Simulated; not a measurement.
## HfO2: single-point calculation

System: HfO2 (Imm2, 3 atoms in the cell).
Method: DFT PBE, scalar-relativistic, plane waves, PAW, no spin polarisation.

The structure derives from an entry of the Crystallography Open Database. It belongs to a series of runs on one base structure; here: atom 1 (Hf) moved by (-0.600, -0.600) A along x and y. Figures and captions count atoms from 1; the log counts them from 0 in places.

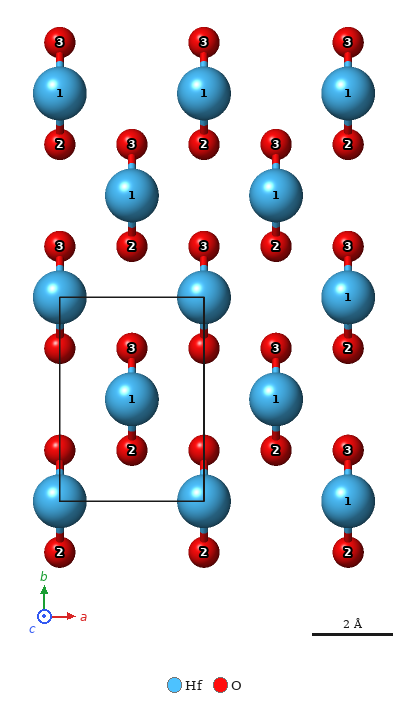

Fig. 1: The input geometry (ball-and-stick view of the cell 2 times as large as that of the calculation, set on its symmetry axes, repeated 2 × 2 × 1, along the c axis; atoms are numbered from 1 in the order of the input). An atom can appear more than once, as a periodic image. Near neighbours in the periodic cell (some may lie outside the picture): Hf has 2 O at 1.60 Å; O has 1 Hf at 1.60 Å.

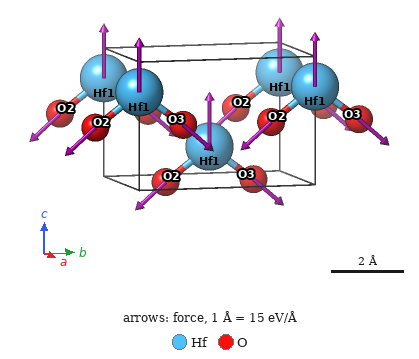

Fig. 2: Forces on the atoms as pink arrows (ball-and-stick view of the cell 2 times as large as that of the calculation, set on its symmetry axes, seen slightly off an axis; atoms are numbered from 1 in the order of the input). The largest act on Hf1 (23.23 eV/Å); O2, O3 (17.72 eV/Å). The geometry is not a stationary point of this energy.

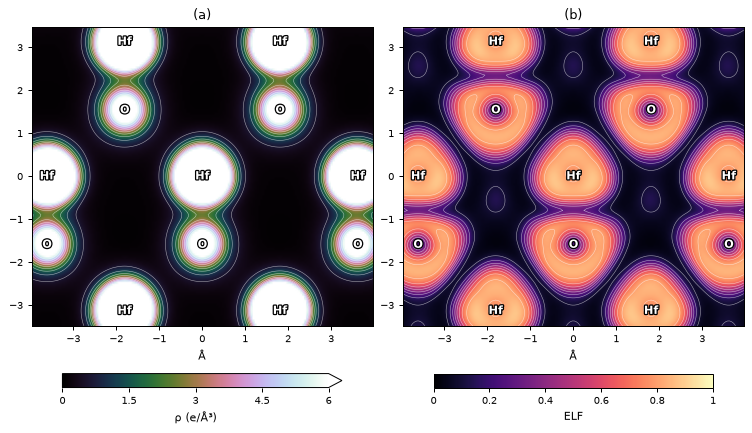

Fig. 3: (a) valence electron density; (b) ELF on the (011̄) plane of the conventional cell. Hf–O (1.60 Å): ρ at the midpoint is about 3 e/Å³, with its minimum of 2.6 e/Å³ about 0.9 Å from Hf; the ELF peaks at about 0.75 in the valence shell of O, 0.5 Å from its nucleus, and drops to about 0.30 between the two atoms. Away from the nuclei the density in this plane falls to 0.06 e/Å³ at its lowest. The strong features right at Hf lie inside the PAW spheres (semicore, d or f shells) and say nothing about bonding. Core electrons are frozen (PAW), so the fields are smoothed inside the atomic spheres.

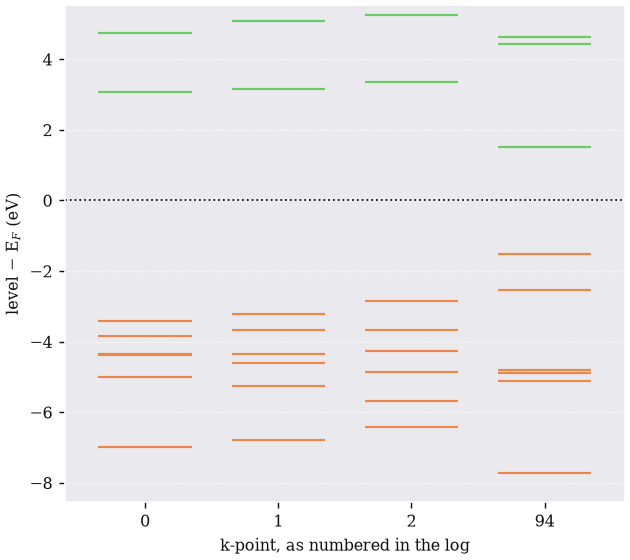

Fig. 4: Kohn–Sham levels near the Fermi level (dotted) at the few k-points that the log prints; levels within 0.02 eV of each other stand side by side. Among these points the highest filled and lowest empty levels are 3.06 eV apart, which is the gap on the mesh.

The input and output of the run follow.

Input file:
```yaml
crystal:
  lattice:
    - [0.0, 2.5575, 2.5575]
    - [2.5575, 0.0, 2.5575]
    - [2.5575, 2.5575, 0.0]
  atoms:
    - { symbol: Hf, position: [0.0, 0.0, -0.2346041056] }
    - { symbol: O, position: [0.25, 0.25, 0.25] }
    - { symbol: O, position: [0.75, 0.75, 0.75] }
basis:
  ecutwfc: 420
kpoints:
  mp_grid: { grid: [8, 8, 8] }
hamiltonian:
  xc: pbe
scf:
  occupations: { method: gaussian, width: 0.05 }
output:
  forces: true
  stress: true
  eigenvalues: true
  write_density: true
  write_potential: true
  elf: true
  volumetric_format: npy
```

Launched with:
```bash
dft run input.yaml --threads 1 --pin off --max-ram 2560MiB --backend cpu --events-out ev --progress --plain --runs-dir out
```

What the program printed:
```
Engine: dft, x86_64-unknown-linux-gnu
Pseudopotentials: kind: paw
Pseudopotential: Hf, paw, valence charge 26, recommended cutoff 420 eV (normal), Hf.paw
Pseudopotential: O, paw, valence charge 6, recommended cutoff 420 eV (normal), O.paw
Functional definition: PBE
  parameter kappa = 0.804
  parameter beta = 0.06672455060314922
  exchange = pbe_x(kappa = kappa, mu = beta*pi^2/3)
  correlation = pbe_c(beta = beta)
Crystal: 3 atoms, lattice volume = 33.456 Å³
Basis set: ecut = 420 eV, 645 PW (Γ), exchange–correlation on 50×50×50 points (8 copies of the dense FFT grid, shifted against one another)
Bands: 23, of which v1, the nominal top of the filled ones, is band 19 counted from 1 (18 counted from 0)
Symmetry: 4 space group operations
Space group: Imm2 (ITA 44), of the structure as read, at distance tolerance 3.2e-5 Å
k-points: 95 of 512 (time reversal used)
Non-local potential: Hf, projectors of the file, l = 0: 3, l = 1: 2, l = 2: 2, l = 3: 3
Non-local potential: O, projectors of the file, l = 0: 2, l = 1: 2, l = 2: 1
PAW form: soft (Blöchl's): semilocal exchange-correlation on the pseudo side does not see the compensation charge
PAW one-centre angular grid: Hf, 590 points (default); XC on 64 Gauss nodes
PAW one-centre angular grid: O, 110 points (default); XC on 64 Gauss nodes
Initial density: superposition of atomic densities (neutral atoms: chi_scale 0, normalization atom), corrected by the library's trained network
Initial wavefunctions: pseudopotential atomic-orbital guess
Functional: x = pbe(κ = 0.804, μ = 0.2195149727645171), c = pbe(β = 0.06672455060314922)
SCF iter   1: F=—  HF=-16855.396364 eV  |F-HF|=—  |Δ(HF+E_count)|=         —  Δρ=1.12e-2  dr2=3.94e-2  ethr=1.77e-3  ⟨swp⟩=5.4  Hψ=9569  notcnv=0
preconditioner: auto → none  [insulator: Δε(μ)=3.037 eV  Ē_g=18.506 eV  σ=0.050 eV  W_gap=1.00  n_scr=14 (ndim 8)  ℏωp=38.5 eV  f_vac=0.047  D(μ)=0.00/eV (n_scr^D=0)  ε∞_Penn≈5.3]
SCF iter   2: F=—  HF=-16855.393652 eV  |F-HF|=—  |Δ(HF+E_count)|=   2.71e-3  Δρ=4.87e-3  dr2=4.90e-3  ethr=1.04e-4  ⟨swp⟩=2.5  Hψ=4992  notcnv=0
SCF iter   3: F=—  HF=-16855.396769 eV  |F-HF|=—  |Δ(HF+E_count)|=   3.12e-3  Δρ=2.46e-3  dr2=1.56e-3  ethr=1.29e-5  ⟨swp⟩=2.0  Hψ=4249  notcnv=0
SCF iter   4: F=—  HF=-16855.396535 eV  |F-HF|=—  |Δ(HF+E_count)|=   2.34e-4  Δρ=8.48e-4  dr2=1.72e-4  ethr=4.10e-6  ⟨swp⟩=2.0  Hψ=3934  notcnv=0
SCF iter   5: F=—  HF=-16855.396758 eV  |F-HF|=—  |Δ(HF+E_count)|=   2.23e-4  Δρ=3.66e-4  dr2=2.70e-5  ethr=4.52e-7  ⟨swp⟩=2.1  Hψ=3935  notcnv=0
SCF iter   6: F=—  HF=-16855.396752 eV  |F-HF|=—  |Δ(HF+E_count)|=   5.16e-6  Δρ=5.85e-5  dr2=8.36e-7  ethr=7.11e-8  ⟨swp⟩=2.0  Hψ=3610  notcnv=0
SCF iter   7: F=-16855.396753 eV  HF=-16855.396753 eV  |F-HF|=9.53e-8  |Δ(HF+E_count)|=   7.84e-7  Δρ=2.34e-5  dr2=6.13e-8  ethr=2.63e-10  ⟨swp⟩=10.4  Hψ=18008  notcnv=0
SCF 1 converged in 7 iterations: F = -16855.396753 eV  dr2 = 6.13e-8
  Residual-converged pass: ⟨swp⟩=1.0  Hψ=2568  notcnv=0  max |occ|·‖R‖ = 7.0e-9 eV (tolerance 1.0e-8 eV)  dr2=6.13e-8  dr2_onsite=1.45e-8  max |Δocc| = 0.0e0
  greatest PAW one-centre occupation: 0.999 electrons in one spin orbital (limit 2), on the Hf atom at site 0 (counted from 0), in its partial waves of l = 3
SCF converged after 7 iterations
Free energy (F): -16855.396753 eV
Harris-Foulkes:  -16855.396753 eV  (|F-HF|=9.53e-8)
Internal energy: -16855.396753 eV  (E = F + TS)
E sigma→0 (E₀):  -16855.396753 eV
Fermi energy:    16.477252 eV
--- Per-component energies (eV) ---
  E_band       = 45.696788
  E_kinetic    = 802.471169
  E_local      = -6268.630880  (includes V_loc(G=0)·N_el)
  E_nonlocal   = -1139.816859
  E_hartree    = 2889.855980
  E_xc         = -453.997619
  E_vxc        = -462.851379  (∫ρ·V_xc dr)
  E_paw        = -7253.272798  (= ΣΔE_a)
  E_vpaw       = 1334.812649  (= ΣTr[D̂ρ^β])
  E_aug_tail   = 0.005114  (compensation charges beyond the density's cutoff)
  E_ewald      = -5432.010860
  E_smearing   = -0.000000  (= −TS)
  E_closure    = 0.000000  (closes the sum)
  Σ components = -16855.396753   (vs F -16855.396753, Δ=0.00e0)
--- Forces (eV/Å), atoms counted from 1 ---
  atom   1  Hf    16.42807680    16.42807680     0.00000000
  atom   2  O     -8.21404268    -8.21404268    13.38734580
  atom   3  O     -8.21404268    -8.21404268   -13.38734580
  max |Σ_I F_I| component: 8.57e-6 eV/Å
--- Stress (GPa, compression-positive) ---
       63.575968      51.508375       0.000000
       51.508375      63.575968       0.000000
       -0.000000       0.000000     167.659430
  P = ⅓ Tr σ = 98.2705 GPa (982.705 kbar)
--- Band table (eV; the first three rows and the last of 95) ---
  k-point 0: bands = ["-44.5126", "-14.9370", "-14.1851", "-13.1388", "-3.0408", "-0.8707", "5.7245", "5.7809", "5.8967", "5.9137", "5.9385", "5.9758", "6.0886", "9.5034", "11.4823", "12.0934", "12.1236", "12.6426", "13.0714", "19.5449", "21.2251", "24.6302", "25.2604"]
  k-point 1: bands = ["-44.5104", "-14.9774", "-14.2276", "-13.1497", "-2.8381", "-0.8697", "5.7178", "5.7929", "5.8835", "5.9132", "5.9342", "5.9736", "6.0751", "9.6800", "11.2305", "11.8754", "12.1204", "12.8156", "13.2513", "19.6394", "21.5484", "24.1170", "24.9859"]
  k-point 2: bands = ["-44.5052", "-15.0840", "-14.3137", "-13.1760", "-2.3813", "-0.8159", "5.7074", "5.8176", "5.8505", "5.9141", "5.9235", "5.9731", "6.0392", "10.0611", "10.7882", "11.6198", "12.2239", "12.8160", "13.6275", "19.8384", "21.7417", "22.8197", "25.1168"]
  k-point 94: bands = ["-44.4910", "-15.4837", "-14.4301", "-13.3101", "-0.8638", "-0.1618", "5.7701", "5.7804", "5.7951", "5.8483", "5.8962", "5.9285", "5.9664", "8.7587", "11.3643", "11.5805", "11.6716", "13.9344", "14.9480", "18.0065", "20.9147", "21.1090", "24.1201"]
```

Results in brief:

| quantity | value |
| --- | --- |
| outcome | converged |
| space group (tolerance 0.01 Å) | Imm2 (44) |
| electrons treated | 38 |
| free energy | −16855.3968 eV |
| Fermi energy | 16.477 eV |
| gap on the k-point mesh | 3.06 eV |
| pressure | 98.27 GPa |
| largest force (length of the vector) | 23.233 eV/Å |
| hardware | 1 thread of Intel Xeon @ 2.50GHz (Skylake/Cascade Lake), 32 GiB of memory available, shared host |
| wall time | 9.4 s |
| peak memory | 0.43 GiB |

Notes:

Spin–orbit coupling is left out, which matters for Hf.
